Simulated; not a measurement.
# Cyclo-(SnH2)3 (Sn₃H₆): reading failed and doubtful runs

Aim: try 1 input for cyclo-(SnH2)3 (Sn₃H₆) as typed, read how each ends, and find what has to change.

Method: the settings change from run to run; program: unnamed code, Gaussian basis.

1 further run of the same task is left out (set aside as unsound or not needed).

### Step 1. The molecule

An earlier PBE0-D4/def2-SVP relaxation fixed the geometry. Sn takes a core potential in def2 sets; no spin-orbit term is included.

9 atoms, charge 0, spin multiplicity 1.

Atoms are counted from 1 here; the program's logs count them from 0.

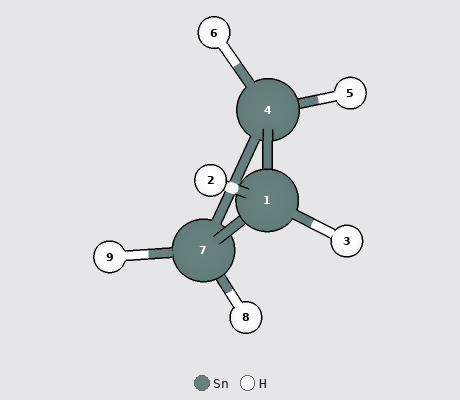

The geometry (tin teal, hydrogen white); atoms are numbered from 1 in the order of the file.

### Step 2. Input 1

in.yaml reads:

```yaml
crystal:
  periodic: [false, false, false]
  atoms:
    - {symbol: Sn, position_ang: [-1.443265, 0.159888, 0.725307]}
    - {symbol: H, position_ang: [-2.609224, -1.090048, 0.863429]}
    - {symbol: H, position_ang: [-1.977409, 1.572723, 1.537432]}
    - {symbol: Sn, position_ang: [0.161859, 0.360265, -1.574630]}
    - {symbol: H, position_ang: [0.529757, 1.919290, -2.186892]}
    - {symbol: H, position_ang: [-0.102495, -0.743989, -2.859770]}
    - {symbol: Sn, position_ang: [1.282395, -0.520149, 0.849475]}
    - {symbol: H, position_ang: [2.395557, 0.502642, 1.659120]}
    - {symbol: H, position_ang: [1.762816, -2.160623, 0.986520]}
basis:
  gaussian: {orbitals: def2-mTZVP}
magnetization: {spin_polarized: true, initial_magnetization: 6}
hamiltonian: {xc: {name: HF}}
correlation: {method: rpa, electrons: outside_noble_gas}
scf: {omitted_lower_state_checks: [starts]}
```

The run is started by

```bash
> dft run in.yaml --threads 4 --pin off --events-out ev --progress --plain --max-ram 3916MiB
```

Log:

```text
Functional definition: HF
  name "HF"
  cite "Fock, Z. Phys. 61, 126 (1930) doi:10.1007/BF01340294"
  parent pbe
  exchange = exact_x
  correlation = 0
these checks for a lower state are left out or cut short: starts
1512 factors; integrals over basis functions are off by at most 2.5e-4 eV
mean field evaluation 1: about -17494.3181 eV, gradient 1.0e1 eV
mean field evaluation 2: about -17494.5925 eV, gradient 1.0e1 eV
mean field evaluation 4: about -17496.5620 eV, gradient 4.0e0 eV
mean field evaluation 8: about -17497.6904 eV, gradient 1.0e0 eV
mean field evaluation 16: about -17497.8520 eV, gradient 3.5e-4 eV
mean field -17497.85203366 eV, -643.0342017671 hartree, gradient 2.7e-6 eV, S^2 12.058949; 0 other end points of the search recorded, 0 dependent functions left out
27 core orbitals not correlated: weight in the atoms' cores, before any rotation towards them, 0.997 or more for the frozen orbitals, at most 0.003 for the correlated occupied ones
reference -17497.85203366 eV, -643.0342017671 hartree; 12, 6 occupied and 87, 93 virtual orbitals, 1512 factors
Total energy: -17505.39438969 eV, -643.3113782388 hartree
Checks for a lower state left out: starts
```

It took 6.5 s on 4 threads of Arm Neoverse N1, shared host; peak memory 0.56 GiB.

What is wrong: It ended without an error, which proves nothing about the input. The spin is set far too high for this molecule. It asks for 6 unpaired electrons; the ground state has 0. Its energy belongs to an excited spin state, not the ground state. Fix: set initial_magnetization back to that of the ground state.

### Step 3. Summary

```csv
input,level,ended,cause,time
1,RPA/def2-mTZVP,converged,the spin is set far too high for this molecule,6.5 s
```

1 converged. The dangerous case is the input that converges on a wrong geometry, charge, spin, basis or grid: often only a look at the input shows it.
